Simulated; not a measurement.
**C2H5BN2: a few dozen steps of dynamics**

What does C2H5BN2 do in its first 50 fs with a Nosé-Hoover thermostat, with the temperature set to 1500 K?

Computed with an electronic-structure code, Gaussian basis. Level: PBE/def2-SVP.

### Step 1. The geometry

The structure was relaxed beforehand with PBE0-D4/def2-TZVP.

10 atoms, charge 0, spin multiplicity 1.

Atoms are counted from 1 here; the program's logs count them from 0.

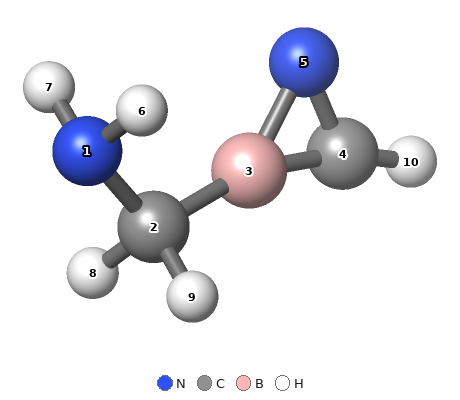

The geometry (nitrogen blue, carbon grey, boron pink, hydrogen white); atoms are numbered from 1 in the order of the file.

### Step 2. Dynamics

in.yaml

```yaml
crystal:
  periodic: [false, false, false]
  atoms:
    - {symbol: N, position_ang: [-1.665375, -0.090455, 0.779920]}
    - {symbol: C, position_ang: [-0.256608, -0.495067, 0.767282]}
    - {symbol: B, position_ang: [0.648501, 0.071996, -0.360334]}
    - {symbol: C, position_ang: [1.788152, 0.363282, -1.202665]}
    - {symbol: N, position_ang: [0.655852, 0.915513, -1.524194]}
    - {symbol: H, position_ang: [-1.731926, 0.918208, 0.846645]}
    - {symbol: H, position_ang: [-2.100373, -0.334264, -0.101944]}
    - {symbol: H, position_ang: [-0.206031, -1.590904, 0.740418]}
    - {symbol: H, position_ang: [0.189070, -0.246160, 1.738328]}
    - {symbol: H, position_ang: [2.761738, 0.436754, -1.680454]}
basis:
  gaussian: {orbitals: def2-SVP}
hamiltonian: {xc: {name: PBE}}
md: {timestep: 1 fs, n_steps: 50, ensemble: nvt_nose_hoover, temperature: 1500, initial_velocities: maxwell_boltzmann, seed: 239}
```

Started as:

```
$ dft run in.yaml --threads 2 --pin off --events-out ev --progress --plain --max-ram 4352MiB
```

Output (excerpt; [...] marks lines left out):

```text
Functional definition: PBE
  name "PBE"
  cite "Perdew, Burke & Ernzerhof, Phys. Rev. Lett. 77, 3865 (1996) doi:10.1103/PhysRevLett.77.3865"
  parent pbe
[...]
1104 factors; their error is unknown
[...]
mean field -5798.41168378 eV, -213.0876990745 hartree, gradient 4.3e-6 eV, S^2 0.000000; 0 other end points of the search recorded, 0 dependent functions left out
[...]
reference -5798.41171697 eV, -213.0877002940 hartree; 18, 18 occupied and 77, 77 virtual orbitals, 1104 factors
md step     0: t =     0.00 fs  T =  1500.0 K  F+E_penalty+E_count = -5798.41168378 eV  E_kin = 1.551120 eV  conserved = -5796.86056380 eV  (30 SCF iters)
[...]
md step    12: t =    12.00 fs  T =   782.8 K  F+E_penalty+E_count = -5797.56451681 eV  E_kin = 0.809433 eV  conserved = -5796.75961451 eV  (31 SCF iters)
[...]
md step    24: t =    24.00 fs  T =  1016.7 K  F+E_penalty+E_count = -5797.87834008 eV  E_kin = 1.051384 eV  conserved = -5796.84610301 eV  (31 SCF iters)
[...]
md step    36: t =    36.00 fs  T =   734.3 K  F+E_penalty+E_count = -5797.51695820 eV  E_kin = 0.759274 eV  conserved = -5796.80202658 eV  (32 SCF iters)
[...]
md step    48: t =    48.00 fs  T =   420.6 K  F+E_penalty+E_count = -5797.14464718 eV  E_kin = 0.434931 eV  conserved = -5796.78937607 eV  (32 SCF iters)
[...]
md step    49: t =    49.00 fs  T =   572.8 K  F+E_penalty+E_count = -5797.30438270 eV  E_kin = 0.592327 eV  conserved = -5796.79413528 eV  (32 SCF iters)
[...]
md step    50: t =    50.00 fs  T =   906.0 K  F+E_penalty+E_count = -5797.66712484 eV  E_kin = 0.936881 eV  conserved = -5796.81603112 eV  (52 SCF iters)
Total energy: -5797.66715850 eV, -213.0603382751 hartree
Atom 0 at    -1.758189    -0.293500     0.917116 Å, force    -0.982430     3.355868    -0.608532 eV/Å
Atom 1 at    -0.313132    -0.289327     0.714259 Å, force    -0.809369    -1.952918    -0.567576 eV/Å
Atom 2 at     0.486538     0.150627    -0.524001 Å, force     1.369059    -0.799451    -0.752779 eV/Å
Atom 3 at     1.805637     0.144930    -1.261954 Å, force    -0.859737     0.573065     0.400748 eV/Å
Atom 4 at     0.927675     1.130446    -1.479672 Å, force     0.694536    -0.134779    -0.563796 eV/Å
Atom 5 at    -2.424270     0.487921     0.451349 Å, force     2.206369    -2.487885     1.105852 eV/Å
Atom 6 at    -2.143190    -1.215926     0.956477 Å, force    -0.554889    -0.594899    -0.276112 eV/Å
Atom 7 at     0.051232    -1.331286     1.040957 Å, force    -0.226926     1.097373    -0.328791 eV/Å
Atom 8 at     0.280578     0.399730     1.325784 Å, force     0.152983     0.688301     1.391153 eV/Å
Atom 9 at     2.862748    -0.014978    -1.663221 Å, force    -0.989597     0.255324     0.199833 eV/Å
Dipole moment:     0.004117    -0.336788     0.072556 e Å
```

Run time: 2.2 min. Hardware: 2 threads of Intel Xeon at 2.50GHz, shared host.

### Step 3. Frames and traces

Every 4 steps, with energies from the start:

```csv
time (fs),T (K),potential (meV),conserved (meV),N1–H6 (Å)
0.0,1500,0.0,0.00,1.013
4.0,1215,314.6,19.23,1.063
8.0,616,977.8,61.94,1.200
12.0,783,847.2,100.95,0.881
16.0,774,821.9,62.26,1.223
20.0,999,551.5,19.40,1.050
24.0,1017,533.3,14.46,1.037
28.0,535,1083.8,61.04,1.247
32.0,571,1060.9,65.95,0.901
36.0,734,894.7,58.54,1.183
40.0,928,688.1,42.75,1.134
44.0,887,705.8,5.70,0.945
48.0,421,1267.0,71.19,1.243
```

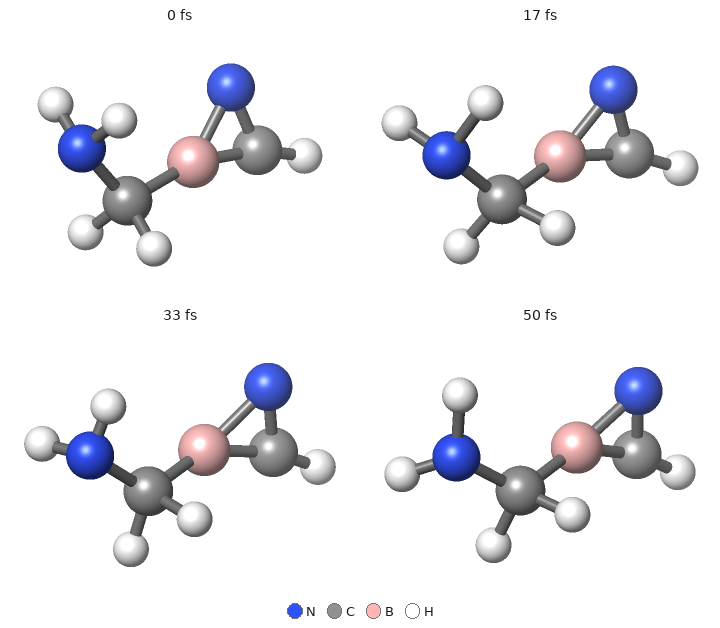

Four frames; sticks are those of the first frame.

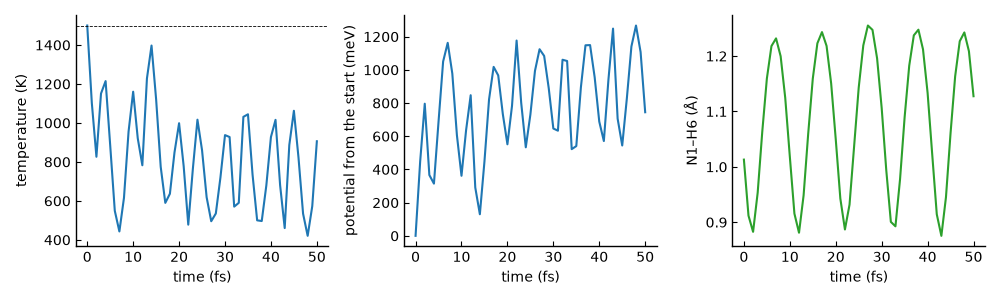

Temperature (the set value dashed), potential energy and the bond that swings most.

Positions (Å) and forces (eV/Å) at 50.0 fs:

```xyz
10

N    -1.758   -0.293    0.917   -0.982    3.356   -0.609
C    -0.313   -0.289    0.714   -0.809   -1.953   -0.568
B     0.487    0.151   -0.524    1.369   -0.799   -0.753
C     1.806    0.145   -1.262   -0.860    0.573    0.401
N     0.928    1.130   -1.480    0.695   -0.135   -0.564
H    -2.424    0.488    0.451    2.206   -2.488    1.106
H    -2.143   -1.216    0.956   -0.555   -0.595   -0.276
H     0.051   -1.331    1.041   -0.227    1.097   -0.329
H     0.281    0.400    1.326    0.153    0.688    1.391
H     2.863   -0.015   -1.663   -0.990    0.255    0.200
```

### Step 4. Results

```
                              quantity                           value
                                length              50 steps of 1.0 fs
     temperature, first and last frame                     1500, 906 K
              temperature, second half  mean 732 K, from 421 to 1062 K
                swing of the potential                        1267 meV
largest change of the conserved energy                      110.44 meV
                        range of N1–H6                0.875 to 1.255 Å
```

In words: The temperature starts at 1500 K and ranges from 421 to 1500 K; in so small a system it swings widely. The conserved energy moves by 110.44 meV, 8.7 % of the potential's swing: the step is long for the fastest motion. N1–H6 swings most, by 0.38 Å; no bond breaks. A run of 50 fs gives no averages.
